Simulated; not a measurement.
# The cobalt atom (quartet): from Hartree-Fock to the top rungs, def2-TZVP, part 2 of 2

Gaussian basis; def2-TZVP, core rule «outside noble gas», up to 9 orbitals frozen. Earlier steps stand in the parts before.

## (7) CCSDT(Q) on UHF

The input, in.yaml:

```yaml
crystal:
  periodic: [false, false, false]
  atoms:
    - {symbol: Co, position_ang: [0.000000, 0.000000, 0.000000]}
basis:
  gaussian: {orbitals: def2-TZVP}
magnetization: {spin_polarized: true, initial_magnetization: 3}
correlation: {method: ccsdt_q, electrons: outside_noble_gas}
```

The run is started by

```console
$ dft run in.yaml --threads 1 --pin off --events-out ev --progress --plain --max-ram 2393MiB
```

The log of the run, cut to the lines that bear on the results:

```text
Functional definition: HF
  name "HF"
  cite "Fock, Z. Phys. 61, 126 (1930) doi:10.1007/BF01340294"
  parent pbe
[...]
448 factors; integrals over basis functions are off by at most 3.7e-8 eV
[...]
mean field -37589.67734614 eV, -1381.3951632723 hartree, gradient 2.3e-6 eV, S^2 3.759510; 17 other end points of the search recorded, 0 dependent functions left out
determinant -37589.67734614 eV, -1381.3951632723 hartree, with singles and doubles -37595.24118220 eV, -1381.5996304763 hartree
determinant -37589.23472249 eV, -1381.3788971530 hartree, with singles and doubles -37594.95114912 eV, -1381.5889719571 hartree
determinant -37588.06134224 eV, -1381.3357762244 hartree, with singles and doubles -37594.51035814 eV, -1381.5727731874 hartree
determinant -37587.93059417 eV, -1381.3309713213 hartree, with singles and doubles -37593.81973545 eV, -1381.5473932715 hartree
[...]
determinant -37584.38746129 eV, -1381.2007635895 hartree, with singles and doubles -37590.75316470 eV, -1381.4346988750 hartree
determinant -37589.67734614 eV, -1381.3951632723 hartree, with singles and doubles -37595.24197166 eV, -1381.5996594881 hartree
determinant -37589.23472249 eV, -1381.3788971530 hartree, with singles and doubles -37594.98294758 eV, -1381.5901405290 hartree
9 core orbitals not correlated: weight in the atoms' cores, before any rotation towards them, 1.000 or more for the frozen orbitals, at most 0.000 for the correlated occupied ones
reference -37589.67734614 eV, -1381.3951632723 hartree; 6, 3 occupied and 30, 33 virtual orbitals, 448 factors
second order -5.32777586 eV of doubles, -0.00000000 eV of singles
cycle   1  -5.34859231 eV  change   -2.1e-2 eV  update   7.8e-2
[...]
cycle  23  -5.71328318 eV  change    3.1e-8 eV  update   1.0e-6
perturbative correction -0.00307822 eV, -0.0001131226 hartree
Total energy: -37595.39370754 eV, -1381.6052356791 hartree
```

Wall time 11 s (1 thread of AMD EPYC 9R45, shared host).

From the report: ⟨S²⟩ of the determinant 3.760 (pure quartet: 3.75); correlation -5.7164 eV; T1 0.020; largest double amplitude 0.13.

## (8) CASSCF and MRCISD+Q, 9 electrons in 6 orbitals

The input, in.yaml:

```yaml
crystal:
  periodic: [false, false, false]
  atoms:
    - {symbol: Co, position_ang: [0.000000, 0.000000, 0.000000]}
basis:
  gaussian: {orbitals: def2-TZVP}
magnetization: {spin_polarized: false, initial_magnetization: 3}
correlation: {method: fic_mrcisd_q, electrons: outside_noble_gas, active_space: {window: {electrons: 9, orbitals: 6}, shells: [{species: Co, l: s, shell: 4}, {species: Co, l: d, shell: 3}]}}
```

Launched as before.

The log of the run, cut to the lines that bear on the results:

```text
Functional definition: HF
  name "HF"
  cite "Fock, Z. Phys. 61, 126 (1930) doi:10.1007/BF01340294"
  parent pbe
[...]
448 factors; integrals over basis functions are off by at most 3.7e-8 eV
[...]
mean field -37589.49883426 eV, -1381.3886030815 hartree, gradient 1.6e-6 eV, S^2 3.750000; 15 other end points of the search recorded, 0 dependent functions left out
reference -37589.49883426 eV, -1381.3886030815 hartree; 15, 12 occupied and 30, 33 virtual orbitals, 448 factors
state -37589.49883426 eV, -1381.3886030815 hartree
contracted CI cycle   1: correlation 0.00000000 eV, 0.0000000000 hartree, residual 3.15e1 eV
contracted CI cycle   2: correlation -5.16719401 eV, -0.1898908775 hartree, residual 2.73e0 eV
contracted CI cycle   3: correlation -5.30386847 eV, -0.1949135712 hartree, residual 1.19e0 eV
contracted CI cycle   4: correlation -5.31844136 eV, -0.1954491150 hartree, residual 2.75e-1 eV
contracted CI cycle   5: correlation -5.31948343 eV, -0.1954874104 hartree, residual 8.20e-2 eV
contracted CI cycle   6: correlation -5.31954814 eV, -0.1954897883 hartree, residual 1.86e-2 eV
contracted CI cycle   7: correlation -5.31955185 eV, -0.1954899249 hartree, residual 4.37e-3 eV
contracted CI cycle   8: correlation -5.31955206 eV, -0.1954899323 hartree, residual 9.03e-4 eV
contracted CI cycle   9: correlation -5.31955207 eV, -0.1954899327 hartree, residual 2.30e-4 eV
state -37589.49883426 eV, -1381.3886030815 hartree; corrected -37595.18318040 eV, -1381.5974989491 hartree
Total energy: -37595.18318040 eV, -1381.5974989491 hartree
Checks for a lower state left out: starts, orbital_swaps
```

Run time: 1.5 s. Hardware: 1 thread of AMD EPYC 9R45, shared host.

From the report: 2 determinants; active occupations 2.00, 2.00, 2.00, 1.00, 1.00, 1.00.

## (9) CASSCF and MRCISD+Q(relaxed), 9 electrons in 6 orbitals

The input, in.yaml:

```yaml
crystal:
  periodic: [false, false, false]
  atoms:
    - {symbol: Co, position_ang: [0.000000, 0.000000, 0.000000]}
basis:
  gaussian: {orbitals: def2-TZVP}
magnetization: {spin_polarized: false, initial_magnetization: 3}
correlation: {method: fic_mrcisd_q_relaxed, electrons: outside_noble_gas, active_space: {window: {electrons: 9, orbitals: 6}, shells: [{species: Co, l: s, shell: 4}, {species: Co, l: d, shell: 3}]}}
```

The command is unchanged.

The log of the run, cut to the lines that bear on the results:

```text
Functional definition: HF
  name "HF"
  cite "Fock, Z. Phys. 61, 126 (1930) doi:10.1007/BF01340294"
  parent pbe
[...]
448 factors; integrals over basis functions are off by at most 3.7e-8 eV
[...]
mean field -37589.49883426 eV, -1381.3886030815 hartree, gradient 1.6e-6 eV, S^2 3.750000; 15 other end points of the search recorded, 0 dependent functions left out
reference -37589.49883426 eV, -1381.3886030815 hartree; 15, 12 occupied and 30, 33 virtual orbitals, 448 factors
state -37589.49883426 eV, -1381.3886030815 hartree
contracted CI cycle   1: correlation 0.00000000 eV, 0.0000000000 hartree, residual 3.15e1 eV
contracted CI cycle   2: correlation -5.16719401 eV, -0.1898908775 hartree, residual 2.73e0 eV
contracted CI cycle   3: correlation -5.30386985 eV, -0.1949136219 hartree, residual 1.19e0 eV
contracted CI cycle   4: correlation -5.31844326 eV, -0.1954491850 hartree, residual 2.75e-1 eV
contracted CI cycle   5: correlation -5.31948532 eV, -0.1954874798 hartree, residual 8.20e-2 eV
contracted CI cycle   6: correlation -5.31955003 eV, -0.1954898578 hartree, residual 1.86e-2 eV
contracted CI cycle   7: correlation -5.31955374 eV, -0.1954899944 hartree, residual 4.37e-3 eV
contracted CI cycle   8: correlation -5.31955395 eV, -0.1954900018 hartree, residual 9.03e-4 eV
contracted CI cycle   9: correlation -5.31955396 eV, -0.1954900021 hartree, residual 2.30e-4 eV
state -37589.49883426 eV, -1381.3886030815 hartree; corrected -37595.18318314 eV, -1381.5974990501 hartree
Total energy: -37595.18318314 eV, -1381.5974990501 hartree
Checks for a lower state left out: starts, orbital_swaps
```

Run time: 1.5 s. Hardware: 1 thread of AMD EPYC 9R45, shared host.

From the report: 2 determinants; active occupations 2.00, 2.00, 2.00, 1.00, 1.00, 1.00.

## (10) CASSCF and NEVPT4(SD), 9 electrons in 6 orbitals

The input, in.yaml:

```yaml
crystal:
  periodic: [false, false, false]
  atoms:
    - {symbol: Co, position_ang: [0.000000, 0.000000, 0.000000]}
basis:
  gaussian: {orbitals: def2-TZVP}
magnetization: {spin_polarized: false, initial_magnetization: 3}
correlation: {method: fic_nevpt4_sd, electrons: outside_noble_gas, active_space: {window: {electrons: 9, orbitals: 6}, shells: [{species: Co, l: s, shell: 4}, {species: Co, l: d, shell: 3}]}}
```

The command is unchanged.

The log of the run, cut to the lines that bear on the results:

```text
Functional definition: HF
  name "HF"
  cite "Fock, Z. Phys. 61, 126 (1930) doi:10.1007/BF01340294"
  parent pbe
[...]
448 factors; integrals over basis functions are off by at most 3.7e-8 eV
[...]
mean field -37589.49883426 eV, -1381.3886030815 hartree, gradient 1.6e-6 eV, S^2 3.750000; 15 other end points of the search recorded, 0 dependent functions left out
reference -37589.49883426 eV, -1381.3886030815 hartree; 15, 12 occupied and 30, 33 virtual orbitals, 448 factors
state -37589.49883426 eV, -1381.3886030815 hartree
state -37589.49883426 eV, -1381.3886030815 hartree; corrected -37595.03137919 eV, -1381.5919203577 hartree
Total energy: -37595.03137919 eV, -1381.5919203577 hartree
Checks for a lower state left out: starts, orbital_swaps
```

Run time: 1.5 s. Hardware: 1 thread of AMD EPYC 9R45, shared host.

From the report: 2 determinants; active occupations 2.00, 2.00, 2.00, 1.00, 1.00, 1.00.

## (11) CASSCF and NEVPT2, 9 electrons in 6 orbitals

The input, in.yaml:

```yaml
crystal:
  periodic: [false, false, false]
  atoms:
    - {symbol: Co, position_ang: [0.000000, 0.000000, 0.000000]}
basis:
  gaussian: {orbitals: def2-TZVP}
magnetization: {spin_polarized: false, initial_magnetization: 3}
correlation: {method: sc_nevpt2, electrons: outside_noble_gas, active_space: {window: {electrons: 9, orbitals: 6}, shells: [{species: Co, l: s, shell: 4}, {species: Co, l: d, shell: 3}]}}
```

The command is unchanged.

The log of the run, cut to the lines that bear on the results:

```text
Functional definition: HF
  name "HF"
  cite "Fock, Z. Phys. 61, 126 (1930) doi:10.1007/BF01340294"
  parent pbe
[...]
448 factors; integrals over basis functions are off by at most 3.7e-8 eV
[...]
mean field -37589.49883426 eV, -1381.3886030815 hartree, gradient 1.6e-6 eV, S^2 3.750000; 15 other end points of the search recorded, 0 dependent functions left out
reference -37589.49883426 eV, -1381.3886030815 hartree; 15, 12 occupied and 30, 33 virtual orbitals, 448 factors
state -37589.49883426 eV, -1381.3886030815 hartree
state -37589.49883426 eV, -1381.3886030815 hartree; corrected -37594.12176942 eV, -1381.5584928154 hartree
Total energy: -37594.12176942 eV, -1381.5584928154 hartree
Checks for a lower state left out: starts, orbital_swaps
```

Run time: 1.2 s. Hardware: 1 thread of AMD EPYC 9R45, shared host.

From the report: 2 determinants; active occupations 2.00, 2.00, 2.00, 1.00, 1.00, 1.00.

## (12) Natural occupations

Natural occupations of the CASSCF valence state about the gap (report; correlated orbitals 1 to 6): 2.000, 2.000, 2.000, 1.000, 1.000, 1.000. The count of effectively unpaired electrons, Σ n²(2 − n)², is 3.00; a single determinant of this spin has 3.

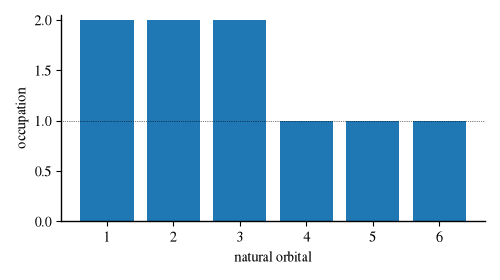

Natural occupations of the CASSCF valence state.

## (13) The ladder

No level here is safe as a reference; RCCSDT(Q) serves as a yardstick only. Rows without a time come out of other runs: HF, MP2 and CCSD of CCSD(T), CCSDT of CCSDT(Q), CASSCF and MRCISD of the multireference runs.

Differences are taken before rounding.

| method | energy from the lowest RHF (meV) | from RCCSDT(Q) (meV) | time |
| --- | --- | --- | --- |
| RHF | 0.0 | +5783.0 |  |
| UHF | -178.5 | +5604.5 |  |
| RMP2 | -5373.4 | +409.6 |  |
| UMP2 | -5506.3 | +276.7 |  |
| CISD | -5326.8 | +456.2 | 2.6 s |
| RCCSD | -5631.0 | +152.0 |  |
| UCCSD | -5743.2 | +39.9 |  |
| RCCSD(T) | -5769.8 | +13.3 | 3.7 s |
| UCCSD(T) | -5880.8 | -97.8 | 4 s |
| RCCSDT | -5780.8 | +2.2 |  |
| UCCSDT | -5891.8 | -108.8 |  |
| RCCSDT(Q) | -5783.0 | 0 | 11 s |
| UCCSDT(Q) | -5894.9 | -111.9 | 11 s |
| CASSCF valence | 0.0 | +5783.0 |  |
| NEVPT2 valence | -4622.9 | +1160.1 | 1.2 s |
| NEVPT4(SD) valence | -5532.5 | +250.5 | 1.5 s |
| MRCISD valence | -5319.6 | +463.5 |  |
| MRCISD+Q valence | -5684.3 | +98.7 | 1.5 s |
| MRCISD+Q(relaxed) valence | -5684.3 | +98.7 | 1.5 s |

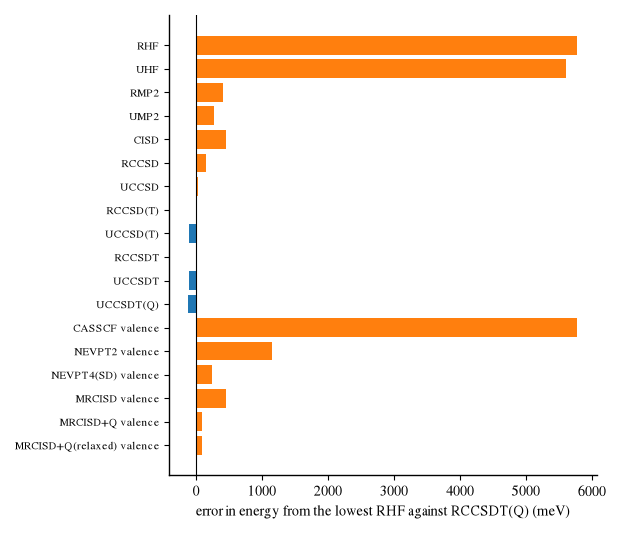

Error of each method against RCCSDT(Q).

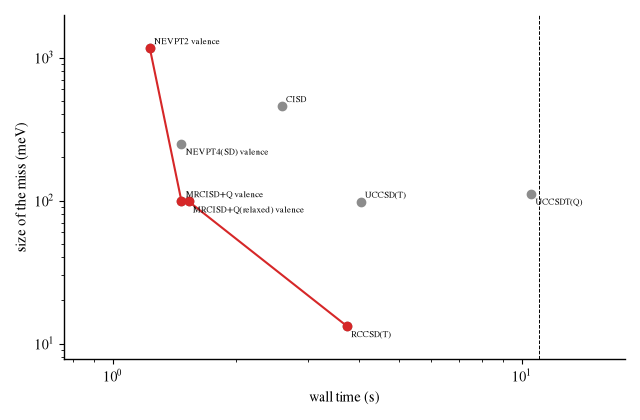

Miss against cost. Red marks the levels that no quicker level drawn beats (of those quicker than the yardstick), and the dashed line is the time of RCCSDT(Q). Times are from a shared host.

## (14) Outcome

The summary covers parts 1 to 2.

| quantity | value |
| --- | --- |
| RCCSDT(Q) below the RHF energy | -5.7830 eV |
| RMP2 from RCCSDT(Q) | +409.6 meV |
| UMP2 from RCCSDT(Q) | +276.7 meV |
| RCCSD from RCCSDT(Q) | +152.0 meV |
| RCCSD(T) from RCCSDT(Q) | +13.3 meV |
| UCCSD(T) from RCCSDT(Q) | -97.8 meV |
| UCCSDT(Q) from RCCSDT(Q) | -111.9 meV |
| NEVPT2 valence from RCCSDT(Q) | +1160.1 meV |
| NEVPT4(SD) valence from RCCSDT(Q) | +250.5 meV |
| MRCISD+Q valence from RCCSDT(Q) | +98.7 meV |
| T1 diagnostic | 0.023 |
| effectively unpaired electrons | 3.00 |

What this shows: RCCSD(T) misses by +13.3 meV, 0.2 % of the correlation energy. CCSD(T) misses by +13.3 meV on the restricted determinant and by -97.8 meV on the unrestricted one; the two need not hold the same state or core. One determinant dominates.
